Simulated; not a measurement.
# SiNH3F (doublet): geometry optimisation

Where does this start of SiNH3F (doublet) end when it is relaxed?

The runs use an electronic-structure code, Gaussian basis; UKS PBE0/def2-SVP.

### Step 1. Where the work starts

6 atoms, charge 0, spin multiplicity 2.

Atoms are counted from 1 here; the program's logs count them from 0.

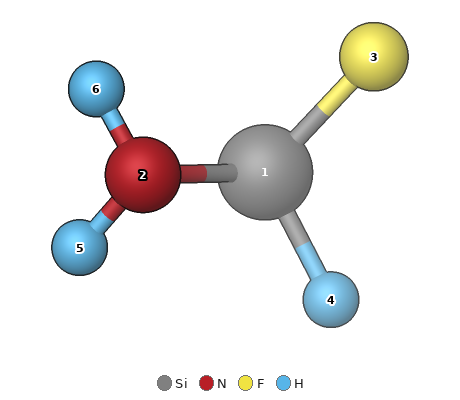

Start geometry, drawn with silicon grey, nitrogen red, fluorine yellow, hydrogen blue; atoms are numbered from 1 in the order of the file.

The start is a generated structure. Sticks and bond lists go by distance. 

### Step 2. The run

in.yaml

```yaml
crystal:
  periodic: [false, false, false]
  atoms:
    - {symbol: Si, position_ang: [0.256800, 1.737700, 1.510600]}
    - {symbol: N, position_ang: [-0.809100, 2.838400, 0.573200]}
    - {symbol: F, position_ang: [1.762100, 2.510400, 1.794400]}
    - {symbol: H, position_ang: [-0.404400, 1.462000, 2.839400]}
    - {symbol: H, position_ang: [-1.709400, 2.296100, 0.433600]}
    - {symbol: H, position_ang: [-0.360400, 2.963300, -0.347400]}
basis:
  gaussian: {orbitals: def2-SVP}
magnetization: {spin_polarized: true, initial_magnetization: 1}
hamiltonian: {xc: pbe0}
relax: {f_tol: 0.01, max_steps: 150}
```

Run with:

```bash
dft run in.yaml --threads 2 --pin off --events-out ev --progress --plain --max-ram 34560MiB --backend cuda --devices 0, --max-vram 37GiB
```

What it wrote:

```text
Functional definition: PBE0
  name "PBE0"
  cite "Adamo & Barone, J. Chem. Phys. 110, 6158 (1999) doi:10.1063/1.478522"
  cite "Perdew, Burke & Ernzerhof, Phys. Rev. Lett. 77, 3865 (1996) doi:10.1103/PhysRevLett.77.3865"
  parent pbe
  parameter a = 0.25
  parameter kappa = 0.804
  parameter beta = 0.06672455060314922
  exchange = (1 - a)*pbe_x(kappa = kappa, mu = beta*pi^2/3) + a*exact_x
  correlation = pbe_c(beta = beta)
634 factors; integrals over basis functions are off by at most 3.5e-4 eV
mean field evaluation 1: about -12114.7388 eV, gradient 3.8e1 eV
mean field evaluation 2: about -12102.5816 eV, gradient 6.2e1 eV
mean field evaluation 4: about -12120.2658 eV, gradient 3.7e0 eV
mean field evaluation 8: about -12120.3187 eV, gradient 3.3e-2 eV
mean field evaluation 16: about -12120.3187 eV, gradient 5.9e-5 eV
mean field -12120.31870123 eV, -445.4134968230 hartree, gradient 5.9e-5 eV, S^2 0.752261; 0 other end points of the search recorded, 0 dependent functions left out
the calculation of the forces begins
reference -12120.31872362 eV, -445.4134976460 hartree; 17, 16 occupied and 44, 45 virtual orbitals, 634 factors
relax step   1: F+E_penalty+E_count = -12120.31870123 eV  Δ(F+E_penalty+E_count) = +0.000e0 eV  max|allowed force component| = 2.042e0 eV/Å  Δτ_max = 0.0000 Å  (26 SCF iters, accepted)
these checks for a lower state are left out or cut short: starts, cluster_reference, orbital_swaps, neighbouring_geometries, increment
634 factors; integrals over basis functions are off by at most 3.8e-4 eV
mean field -12120.47881885 eV, -445.4193810372 hartree, gradient 1.2e-5 eV, S^2 0.752350; 0 other end points of the search recorded, 0 dependent functions left out
the calculation of the forces begins
reference -12120.47884123 eV, -445.4193818596 hartree; 17, 16 occupied and 44, 45 virtual orbitals, 634 factors
relax step   2: F+E_penalty+E_count = -12120.47881885 eV  Δ(F+E_penalty+E_count) = -1.601e-1 eV  max|allowed force component| = 1.315e0 eV/Å  Δτ_max = 0.0656 Å  (30 SCF iters, accepted)
these checks for a lower state are left out or cut short: starts, cluster_reference, orbital_swaps, neighbouring_geometries, increment
634 factors; integrals over basis functions are off by at most 3.9e-4 eV
mean field -12120.56932471 eV, -445.4227070660 hartree, gradient 1.7e-5 eV, S^2 0.752147; 0 other end points of the search recorded, 0 dependent functions left out
the calculation of the forces begins
reference -12120.56934737 eV, -445.4227078989 hartree; 17, 16 occupied and 44, 45 virtual orbitals, 634 factors
relax step   3: F+E_penalty+E_count = -12120.56932471 eV  Δ(F+E_penalty+E_count) = -9.051e-2 eV  max|allowed force component| = 4.328e-1 eV/Å  Δτ_max = 0.0685 Å  (29 SCF iters, accepted)
these checks for a lower state are left out or cut short: starts, cluster_reference, orbital_swaps, neighbouring_geometries, increment
634 factors; integrals over basis functions are off by at most 3.9e-4 eV
mean field evaluation 32: about -12120.5769 eV, gradient 1.5e-2 eV
mean field -12120.58363065 eV, -445.4232327997 hartree, gradient 7.2e-5 eV, S^2 0.752175; 0 other end points of the search recorded, 0 dependent functions left out
the calculation of the forces begins
reference -12120.58365329 eV, -445.4232336317 hartree; 17, 16 occupied and 44, 45 virtual orbitals, 634 factors
relax step   4: F+E_penalty+E_count = -12120.58363065 eV  Δ(F+E_penalty+E_count) = -1.431e-2 eV  max|allowed force component| = 2.566e-1 eV/Å  Δτ_max = 0.0285 Å  (26 SCF iters, accepted)
these checks for a lower state are left out or cut short: starts, cluster_reference, orbital_swaps, neighbouring_geometries, increment
634 factors; integrals over basis functions are off by at most 4.0e-4 eV
mean field -12120.59814873 eV, -445.4237663294 hartree, gradient 1.4e-5 eV, S^2 0.751964; 0 other end points of the search recorded, 0 dependent functions left out
the calculation of the forces begins
reference -12120.59817116 eV, -445.4237671534 hartree; 17, 16 occupied and 44, 45 virtual orbitals, 634 factors
relax step   5: F+E_penalty+E_count = -12120.59814873 eV  Δ(F+E_penalty+E_count) = -1.452e-2 eV  max|allowed force component| = 3.275e-1 eV/Å  Δτ_max = 0.1383 Å  (30 SCF iters, accepted)
these checks for a lower state are left out or cut short: starts, cluster_reference, orbital_swaps, neighbouring_geometries, increment
634 factors; integrals over basis functions are off by at most 4.0e-4 eV
mean field -12120.60052487 eV, -445.4238536507 hartree, gradient 6.7e-5 eV, S^2 0.751920; 0 other end points of the search recorded, 0 dependent functions left out
the calculation of the forces begins
reference -12120.60054733 eV, -445.4238544764 hartree; 17, 16 occupied and 44, 45 virtual orbitals, 634 factors
relax step   6: F+E_penalty+E_count = -12120.60052487 eV  Δ(F+E_penalty+E_count) = -2.376e-3 eV  max|allowed force component| = 2.864e-1 eV/Å  Δτ_max = 0.0318 Å  (26 SCF iters, accepted)
these checks for a lower state are left out or cut short: starts, cluster_reference, orbital_swaps, neighbouring_geometries, increment
634 factors; integrals over basis functions are off by at most 4.0e-4 eV
mean field -12120.60135103 eV, -445.4238840118 hartree, gradient 6.7e-5 eV, S^2 0.751831; 0 other end points of the search recorded, 0 dependent functions left out
the calculation of the forces begins
reference -12120.60137342 eV, -445.4238848347 hartree; 17, 16 occupied and 44, 45 virtual orbitals, 634 factors
relax step   7: F+E_penalty+E_count = -12120.60135103 eV  Δ(F+E_penalty+E_count) = -8.262e-4 eV  max|allowed force component| = 2.628e-1 eV/Å  Δτ_max = 0.0408 Å  (26 SCF iters, accepted)
these checks for a lower state are left out or cut short: starts, cluster_reference, orbital_swaps, neighbouring_geometries, increment
634 factors; integrals over basis functions are off by at most 3.9e-4 eV
mean field -12120.60251142 eV, -445.4239266552 hartree, gradient 1.7e-5 eV, S^2 0.751620; 0 other end points of the search recorded, 0 dependent functions left out
the calculation of the forces begins
reference -12120.60253387 eV, -445.4239274802 hartree; 17, 16 occupied and 44, 45 virtual orbitals, 634 factors
relax step   8: F+E_penalty+E_count = -12120.60251142 eV  Δ(F+E_penalty+E_count) = -1.160e-3 eV  max|allowed force component| = 5.676e-2 eV/Å  Δτ_max = 0.0916 Å  (30 SCF iters, accepted)
these checks for a lower state are left out or cut short: starts, cluster_reference, orbital_swaps, neighbouring_geometries, increment
634 factors; integrals over basis functions are off by at most 3.9e-4 eV
mean field evaluation 64: about -12120.6032 eV, gradient 6.2e-5 eV
mean field -12120.60316722 eV, -445.4239507555 hartree, gradient 6.2e-5 eV, S^2 0.751643; 0 other end points of the search recorded, 0 dependent functions left out
the calculation of the forces begins
reference -12120.60318963 eV, -445.4239515790 hartree; 17, 16 occupied and 44, 45 virtual orbitals, 634 factors
relax step   9: F+E_penalty+E_count = -12120.60316722 eV  Δ(F+E_penalty+E_count) = -6.558e-4 eV  max|allowed force component| = 6.273e-2 eV/Å  Δτ_max = 0.0118 Å  (27 SCF iters, accepted)
these checks for a lower state are left out or cut short: starts, cluster_reference, orbital_swaps, neighbouring_geometries, increment
634 factors; integrals over basis functions are off by at most 3.9e-4 eV
mean field -12120.60326525 eV, -445.4239543579 hartree, gradient 6.0e-5 eV, S^2 0.751656; 0 other end points of the search recorded, 0 dependent functions left out
the calculation of the forces begins
reference -12120.60328765 eV, -445.4239551810 hartree; 17, 16 occupied and 44, 45 virtual orbitals, 634 factors
relax step  10: F+E_penalty+E_count = -12120.60326525 eV  Δ(F+E_penalty+E_count) = -9.803e-5 eV  max|allowed force component| = 2.761e-2 eV/Å  Δτ_max = 0.0152 Å  (27 SCF iters, accepted)
these checks for a lower state are left out or cut short: starts, cluster_reference, orbital_swaps, neighbouring_geometries, increment
634 factors; integrals over basis functions are off by at most 3.9e-4 eV
mean field -12120.60331329 eV, -445.4239561235 hartree, gradient 6.2e-5 eV, S^2 0.751609; 0 other end points of the search recorded, 0 dependent functions left out
the calculation of the forces begins
reference -12120.60333573 eV, -445.4239569479 hartree; 17, 16 occupied and 44, 45 virtual orbitals, 634 factors
relax step  11: F+E_penalty+E_count = -12120.60331329 eV  Δ(F+E_penalty+E_count) = -4.804e-5 eV  max|allowed force component| = 5.341e-2 eV/Å  Δτ_max = 0.0246 Å  (27 SCF iters, accepted)
these checks for a lower state are left out or cut short: starts, cluster_reference, orbital_swaps, neighbouring_geometries, increment
634 factors; integrals over basis functions are off by at most 3.9e-4 eV
mean field -12120.60337481 eV, -445.4239583842 hartree, gradient 1.2e-5 eV, S^2 0.751628; 0 other end points of the search recorded, 0 dependent functions left out
the calculation of the forces begins
reference -12120.60339722 eV, -445.4239592080 hartree; 17, 16 occupied and 44, 45 virtual orbitals, 634 factors
relax step  12: F+E_penalty+E_count = -12120.60337481 eV  Δ(F+E_penalty+E_count) = -6.152e-5 eV  max|allowed force component| = 5.951e-3 eV/Å  Δτ_max = 0.0102 Å  (26 SCF iters, accepted)
634 factors; integrals over basis functions are off by at most 3.9e-4 eV
mean field evaluation 96: about -12120.6034 eV, gradient 5.2e-5 eV
mean field -12120.60337481 eV, -445.4239583842 hartree, gradient 1.2e-5 eV, S^2 0.751628; 1 other end points of the search recorded, 0 dependent functions left out
the calculation of the forces begins
reference -12120.60339722 eV, -445.4239592080 hartree; 17, 16 occupied and 44, 45 virtual orbitals, 634 factors
Total energy: -12120.60339722 eV, -445.4239592080 hartree
Atom 0 at     0.362328     1.707757     1.498357 Å, force     0.000227     0.005951     0.002602 eV/Å
Atom 1 at    -0.695976     2.596833     0.480488 Å, force    -0.001244    -0.004214     0.003100 eV/Å
Atom 2 at     1.652151     2.624133     1.910953 Å, force    -0.005868    -0.003935    -0.001447 eV/Å
Atom 3 at    -0.429014     1.402469     2.736750 Å, force     0.003955     0.000908    -0.004411 eV/Å
Atom 4 at    -1.697153     2.594604     0.638910 Å, force     0.004064     0.002441    -0.003432 eV/Å
Atom 5 at    -0.456735     2.882104    -0.461659 Å, force    -0.001133    -0.001150     0.003589 eV/Å
Dipole moment:    -0.452130    -0.065514    -0.321936 e Å
```

Wall time 13 s (1 × NVIDIA H100 80GB HBM3 with 2 threads of AMD EPYC 7R13 (Zen 3), shared host); peak host memory 6.3 GiB.

Step by step:

| step | energy from step 1 (eV) | largest force component (eV/Å) |
| --- | --- | --- |
| 1 | 0.0000 | 2.0415 |
| 2 | -0.1601 | 1.3155 |
| 3 | -0.2506 | 0.4328 |
| 4 | -0.2649 | 0.2566 |
| 5 | -0.2794 | 0.3275 |
| 6 | -0.2818 | 0.2864 |
| 7 | -0.2826 | 0.2628 |
| 8 | -0.2838 | 0.0568 |
| 9 | -0.2845 | 0.0627 |
| 10 | -0.2846 | 0.0276 |
| 11 | -0.2846 | 0.0534 |
| 12 | -0.2847 | 0.0060 |

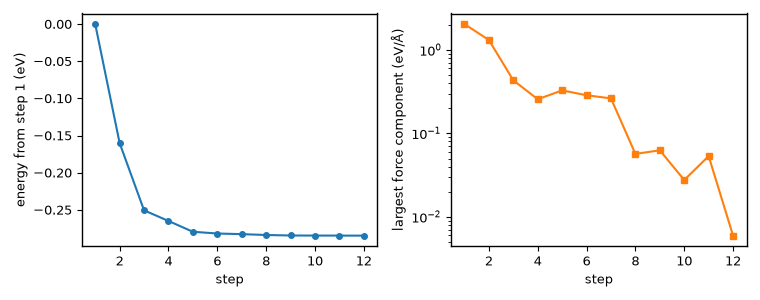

Energy and largest force along the relaxation.

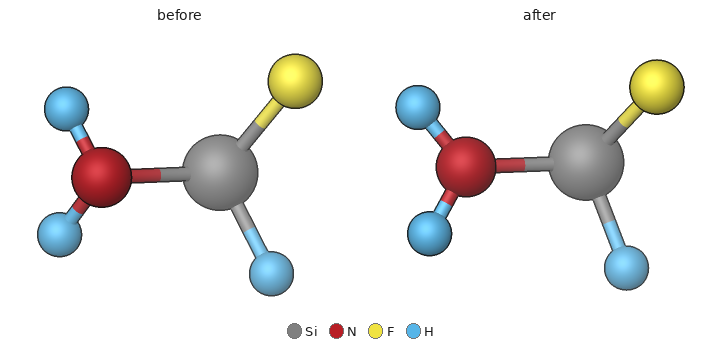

Before and after, at one scale.

Close pairs (by a distance rule), those that changed most:

| bond | before (Å) | after (Å) | change (Å) |
| --- | --- | --- | --- |
| Si1–F3 | 1.716 | 1.635 | -0.081 |
| Si1–N2 | 1.796 | 1.717 | -0.080 |
| N2–H5 | 1.060 | 1.014 | -0.047 |
| N2–H6 | 1.032 | 1.013 | -0.019 |
| Si1–H4 | 1.510 | 1.501 | -0.009 |

Mulliken charges at the end point, from the report:

| atom | value (e) |
| --- | --- |
| Si1 | 0.57 |
| N2 | -0.41 |
| F3 | -0.36 |
| H4 | -0.11 |
| H5 | 0.15 |
| H6 | 0.15 |

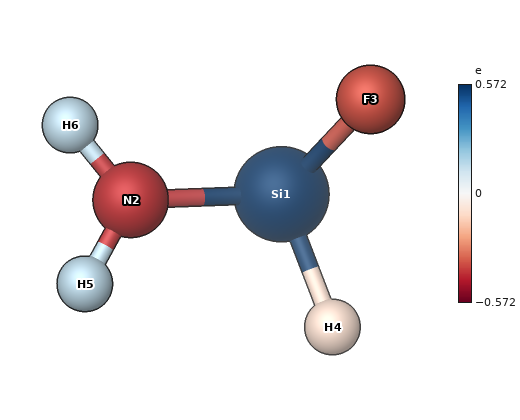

Mulliken charges at the end point, from the report, as colours on the atoms.

At the end: Bond lengths: Si1–N2 1.717 Å, Si1–F3 1.635 Å, Si1–H4 1.501 Å, N2–H5 1.014 Å, N2–H6 1.013 Å. Angles: N2–Si1–F3 110.2°, N2–Si1–H4 105.6°, F3–Si1–H4 108.8°, Si1–N2–H5 121.0°, Si1–N2–H6 123.5°, H5–N2–H6 112.3°.

### Step 3. Results

```
                  quantity           value
                     steps              12
             energy gained        0.285 eV
shift from the start (rms)         0.226 Å
              total energy  -12120.6034 eV
             dipole moment          2.68 D
                      ⟨S²⟩           0.752
```

The bonds of the start are those of the end. Si1–F3 went from 1.716 to 1.635 Å. No vibrations were run, so this is a stationary point, not a proven minimum, and this spin need not be the ground state's.
